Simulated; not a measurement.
**AlBH4NSb: single points with varied inputs**

Aim: run AlBH4NSb under a spread of inputs, and see what each costs and gives.

Computed with an electronic-structure code, Gaussian basis. Level: the settings change from run to run.

**1. The geometry**

The structure was relaxed beforehand with PBE0-D4 in a triple-zeta def2 set. Sb takes a core potential in def2 sets; no spin-orbit term is included.

SMILES `[BH]1[NH][SbH][AlH]1`, 8 atoms, charge 0, spin multiplicity 1.

Atoms are counted from 1 here; the program's logs count them from 0.

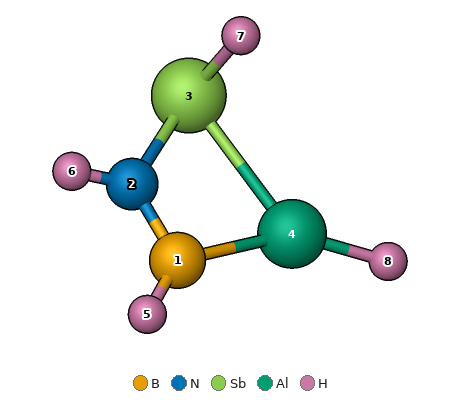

The structure; boron amber, nitrogen blue, antimony green, aluminium teal, hydrogen pink; atoms are numbered from 1 in the order of the file.

Coordinates:

```xyz
8

B    -0.91034    0.75994   -0.23507
N     0.39877    1.06095    0.14096
Sb    1.86758   -0.43931    0.00121
Al   -0.59137   -1.29871   -0.68480
H    -1.78075    1.58598   -0.21221
H     0.66700    1.98981    0.44733
H     1.62645   -1.00595    1.60935
H    -1.18504   -2.70991   -1.12259
```

**2. HSE06/def2-SVP**

Set apart from the defaults: atoms shaken by 0.03 Å, D3(BJ) with three-body dispersion.

Input file in.yaml:

```yaml
crystal:
  periodic: [false, false, false]
  atoms:
    - {symbol: B, position_ang: [-0.945783, 0.718334, -0.208833]}
    - {symbol: N, position_ang: [0.422443, 1.054699, 0.133432]}
    - {symbol: Sb, position_ang: [1.871866, -0.389553, 0.022905]}
    - {symbol: Al, position_ang: [-0.585475, -1.260110, -0.694649]}
    - {symbol: H, position_ang: [-1.742948, 1.557631, -0.196389]}
    - {symbol: H, position_ang: [0.666425, 1.998250, 0.450236]}
    - {symbol: H, position_ang: [1.641608, -1.021971, 1.572174]}
    - {symbol: H, position_ang: [-1.158212, -2.653595, -1.107271]}
basis:
  gaussian: {orbitals: def2-SVP}
hamiltonian: {xc: {name: HSE06}, dispersion: d3bjatm}
output: {forces: true}
```

The run is started by

```bash
> dft run in.yaml --threads 2 --pin off --events-out ev --progress --plain --max-ram 4352MiB
```

Output, cut to the lines that bear on the results:

```text
Functional definition: HSE06
  name "HSE06"
  cite "Heyd, Scuseria & Ernzerhof, J. Chem. Phys. 118, 8207 (2003) doi:10.1063/1.1564060"
  cite "Krukau, Vydrov, Izmaylov & Scuseria, J. Chem. Phys. 125, 224106 (2006) doi:10.1063/1.2404663"
  cite "Heyd & Scuseria, J. Chem. Phys. 120, 7274 (2004) doi:10.1063/1.1668634"
  cite "Ernzerhof & Perdew, J. Chem. Phys. 109, 3313 (1998) doi:10.1063/1.476928"
  cite "Perdew, Burke & Ernzerhof, Phys. Rev. Lett. 77, 3865 (1996) doi:10.1103/PhysRevLett.77.3865"
  parent pbe
[...]
  # The whole range is PBE's own exchange, as in plane waves. The composition of these papers is wPBEh.
[...]
985 factors; integrals over basis functions are off by at most 9.5e-4 eV
88 factors; integrals over basis functions are off by at most 5.1e-7 eV
[...]
mean field -15355.83732923 eV, -564.3166132887 hartree, gradient 1.6e-5 eV, S^2 0.000000; 0 other end points of the search recorded, 0 dependent functions left out
[...]
reference -15355.83736925 eV, -564.3166147596 hartree; 26, 26 occupied and 66, 66 virtual orbitals, 985 factors
Total energy: -15355.99738984 eV, -564.3224954076 hartree
Atom 0 at    -0.945783     0.718334    -0.208833 Å, force     2.508742     0.264524     0.291230 eV/Å
Atom 1 at     0.422443     1.054699     0.133432 Å, force    -2.336890     0.604476    -0.023150 eV/Å
Atom 2 at     1.871866    -0.389553     0.022905 Å, force     0.969158    -0.797988    -0.790081 eV/Å
Atom 3 at    -0.585475    -1.260110    -0.694649 Å, force     0.362510    -0.311242     0.094068 eV/Å
Atom 4 at    -1.742948     1.557631    -0.196389 Å, force    -1.104873     0.934499     0.096708 eV/Å
Atom 5 at     0.666425     1.998250     0.450236 Å, force    -0.104258    -0.133485    -0.098683 eV/Å
Atom 6 at     1.641608    -1.021971     1.572174 Å, force    -0.109108    -0.160201     0.603535 eV/Å
Atom 7 at    -1.158212    -2.653595    -1.107271 Å, force    -0.185280    -0.400583    -0.173626 eV/Å
Dipole moment:    -0.003883     0.041804    -0.019877 e Å
```

Run time: 2.3 s. Hardware: 2 threads of Arm Neoverse V2, shared host.

Largest force 2.539 eV/Å, dipole 0.22 D.

**3. CCSD(T)/def2-SVPD**

Options: coordinates scaled by 0.92, 4 DIIS vectors.

Input file in.yaml:

```yaml
crystal:
  periodic: [false, false, false]
  atoms:
    - {symbol: B, position_ang: [-0.837511, 0.699148, -0.216263]}
    - {symbol: N, position_ang: [0.366868, 0.976075, 0.129685]}
    - {symbol: Sb, position_ang: [1.718178, -0.404169, 0.001118]}
    - {symbol: Al, position_ang: [-0.544065, -1.194815, -0.630013]}
    - {symbol: H, position_ang: [-1.638287, 1.459105, -0.195230]}
    - {symbol: H, position_ang: [0.613642, 1.830623, 0.411545]}
    - {symbol: H, position_ang: [1.496331, -0.925474, 1.480603]}
    - {symbol: H, position_ang: [-1.090239, -2.493117, -1.032781]}
basis:
  gaussian: {orbitals: def2-SVPD}
hamiltonian: {xc: {name: HF}}
correlation: {method: ccsd_t, diis_vectors: 4}
```

The command is unchanged.

Output, cut to the lines that bear on the results:

```text
Functional definition: HF
  name "HF"
  cite "Fock, Z. Phys. 61, 126 (1930) doi:10.1007/BF01340294"
  parent pbe
[...]
1336 factors; integrals over basis functions are off by at most 7.9e-4 eV
[...]
mean field -15304.53285682 eV, -562.4312087031 hartree, gradient 4.3e-6 eV, S^2 0.000000; 1 other end points of the search recorded, 0 dependent functions left out
11 core orbitals not correlated: weight in the atoms' cores, before any rotation towards them, 1.000 or more for the frozen orbitals, at most 0.000 for the correlated occupied ones
reference -15304.53285682 eV, -562.4312087031 hartree; 15, 15 occupied and 102, 102 virtual orbitals, 1336 factors
second order -12.18048374 eV of doubles, -0.00000000 eV of singles
cycle   1  -12.81291912 eV  change   -6.3e-1 eV  update   9.9e-2
[...]
cycle  11  -13.30484436 eV  change   -1.1e-5 eV  update   2.4e-5
perturbative correction -0.49387537 eV, -0.0181495853 hartree
Total energy: -15318.33157656 eV, -562.9383023004 hartree
```

It took 18 s on 2 threads of Arm Neoverse V2, shared host; peak memory 0.76 GiB.

T1 0.013.

**4. rPW86-PBE/STO-3G**

Options: charge -1, multiplicity 2, atoms shaken by 0.03 Å, D3(BJ) with three-body dispersion, relativity set to scalar, the search for lower states set to light.

Input file in.yaml:

```yaml
crystal:
  periodic: [false, false, false]
  atoms:
    - {symbol: B, position_ang: [-0.881123, 0.711359, -0.238109]}
    - {symbol: N, position_ang: [0.384119, 1.054921, 0.172794]}
    - {symbol: Sb, position_ang: [1.830426, -0.452002, -0.056669]}
    - {symbol: Al, position_ang: [-0.664848, -1.291541, -0.690261]}
    - {symbol: H, position_ang: [-1.797954, 1.610053, -0.222498]}
    - {symbol: H, position_ang: [0.676429, 2.010372, 0.388089]}
    - {symbol: H, position_ang: [1.628838, -1.019334, 1.602873]}
    - {symbol: H, position_ang: [-1.184503, -2.737918, -1.160765]}
basis:
  gaussian: {orbitals: STO-3G}
total_charge: -1
magnetization: {spin_polarized: true, initial_magnetization: 1}
hamiltonian: {xc: {name: rPW86-PBE}, dispersion: d3bjatm, pseudopotentials: {relativity: scalar}}
scf: {lower_state_search: light}
output: {forces: true}
```

Launched as before.

Output, cut to the lines that bear on the results:

```text
Functional definition: rPW86-PBE
  name "rPW86-PBE"
  cite "Murray, Lee & Langreth, J. Chem. Theory Comput. 5, 2754 (2009) doi:10.1021/ct900365q"
  cite "Perdew, Burke & Ernzerhof, Phys. Rev. Lett. 77, 3865 (1996) doi:10.1103/PhysRevLett.77.3865"
  parent pbe
[...]
564 factors; integrals over basis functions are off by at most 1.0e-4 eV
[...]
mean field -182006.84053272 eV, -6688.6280209101 hartree, gradient 1.2e-5 eV, S^2 0.752088; 4 other end points of the search recorded, 0 dependent functions left out
[...]
reference -182006.84061294 eV, -6688.6280238579 hartree; 41, 40 occupied and 9, 10 virtual orbitals, 564 factors
Total energy: -182007.04080505 eV, -6688.6353807825 hartree
Relativity: scalar
Atom 0 at    -0.881123     0.711359    -0.238109 Å, force    -4.791146    -1.420738    -1.989358 eV/Å
Atom 1 at     0.384119     1.054921     0.172794 Å, force     2.892101    -0.885855     0.989570 eV/Å
Atom 2 at     1.830426    -0.452002    -0.056669 Å, force    -0.271599    -0.590110     0.869131 eV/Å
Atom 3 at    -0.664848    -1.291541    -0.690261 Å, force    -0.488892     1.251023     0.756349 eV/Å
Atom 4 at    -1.797954     1.610053    -0.222498 Å, force     1.309770    -1.352883    -0.019799 eV/Å
Atom 5 at     0.676429     2.010372     0.388089 Å, force     0.548688     1.660422     0.311390 eV/Å
Atom 6 at     1.628838    -1.019334     1.602873 Å, force     0.282627     0.330917    -0.990844 eV/Å
Atom 7 at    -1.184503    -2.737918    -1.160765 Å, force     0.518451     1.007225     0.073561 eV/Å
Dipole moment:     0.856208    -0.135672     0.092471 e Å
```

Run time: 5.5 s. Hardware: 2 threads of Arm Neoverse V2, shared host.

Largest force 5.379 eV/Å, ⟨S²⟩ 0.752.

**5. wB97M-V/def2-TZVP**

Options: high accuracy.

Input file in.yaml:

```yaml
crystal:
  periodic: [false, false, false]
  atoms:
    - {symbol: B, position_ang: [-0.910338, 0.759944, -0.235068]}
    - {symbol: N, position_ang: [0.398770, 1.060951, 0.140962]}
    - {symbol: Sb, position_ang: [1.867584, -0.439314, 0.001215]}
    - {symbol: Al, position_ang: [-0.591375, -1.298712, -0.684796]}
    - {symbol: H, position_ang: [-1.780747, 1.585984, -0.212207]}
    - {symbol: H, position_ang: [0.667002, 1.989808, 0.447332]}
    - {symbol: H, position_ang: [1.626447, -1.005950, 1.609351]}
    - {symbol: H, position_ang: [-1.185042, -2.709910, -1.122588]}
basis:
  gaussian: {orbitals: def2-TZVP}
hamiltonian: {xc: {name: wB97M-V}}
accuracy: high
output: {forces: true}
```

Launched as before.

Output, cut to the lines that bear on the results:

```text
Functional definition: wB97M-V
  name "wB97M-V"
  cite "Mardirossian & Head-Gordon, J. Chem. Phys. 144, 214110 (2016) doi:10.1063/1.4952647"
  cite "Becke, J. Chem. Phys. 107, 8554 (1997) doi:10.1063/1.475007"
  cite "Vydrov & Van Voorhis, J. Chem. Phys. 133, 244103 (2010) doi:10.1063/1.3521275"
  # Of w^i u^j: cxij and so on, Table III.
[...]
  gx(w, u) = 1 - cx + cx01*u + cx10*w
  gss(w, u) = css00 + css04*u^4 + css10*w + css20*w^2 + css43*w^4*u^3
  gos(w, u) = cos00 + cos10*w + (cos20 + cos21*u)*w^2 + (cos60 + cos61*u)*w^6
[...]
      + integral(e_c_pw_mod_opposite_spin*gos(b97_w_opposite, b97_u_opposite)) + vv10(b, c)
3252 factors; integrals over basis functions are off by at most 3.5e-9 eV
531 factors; integrals over basis functions are off by at most 1.8e-9 eV
[...]
mean field -15364.54489084 eV, -564.6366102757 hartree, gradient 6.2e-8 eV, S^2 0.000000; 0 other end points of the search recorded, 0 dependent functions left out
[...]
reference -15364.54489615 eV, -564.6366104710 hartree; 26, 26 occupied and 147, 147 virtual orbitals, 3252 factors
Total energy: -15364.54489615 eV, -564.6366104710 hartree
Atom 0 at    -0.910338     0.759944    -0.235068 Å, force    -0.086094     0.016859    -0.006504 eV/Å
Atom 1 at     0.398770     1.060951     0.140962 Å, force     0.080863    -0.022658     0.003387 eV/Å
Atom 2 at     1.867584    -0.439314     0.001215 Å, force    -0.115110    -0.092443     0.088662 eV/Å
Atom 3 at    -0.591375    -1.298712    -0.684796 Å, force     0.003353     0.028174     0.003737 eV/Å
Atom 4 at    -1.780747     1.585984    -0.212207 Å, force     0.069371    -0.082684    -0.004392 eV/Å
Atom 5 at     0.667002     1.989808     0.447332 Å, force    -0.051419    -0.021674    -0.016745 eV/Å
Atom 6 at     1.626447    -1.005950     1.609351 Å, force     0.016315     0.043150    -0.114951 eV/Å
Atom 7 at    -1.185042    -2.709910    -1.122588 Å, force     0.082722     0.131277     0.046804 eV/Å
Dipole moment:     0.046600    -0.022176    -0.049685 e Å
```

It took 90 s on 2 threads of Arm Neoverse V2, shared host; peak memory 1.3 GiB.

Largest force 0.172 eV/Å, dipole 0.34 D.

(Part 1 of 2 ends here.)
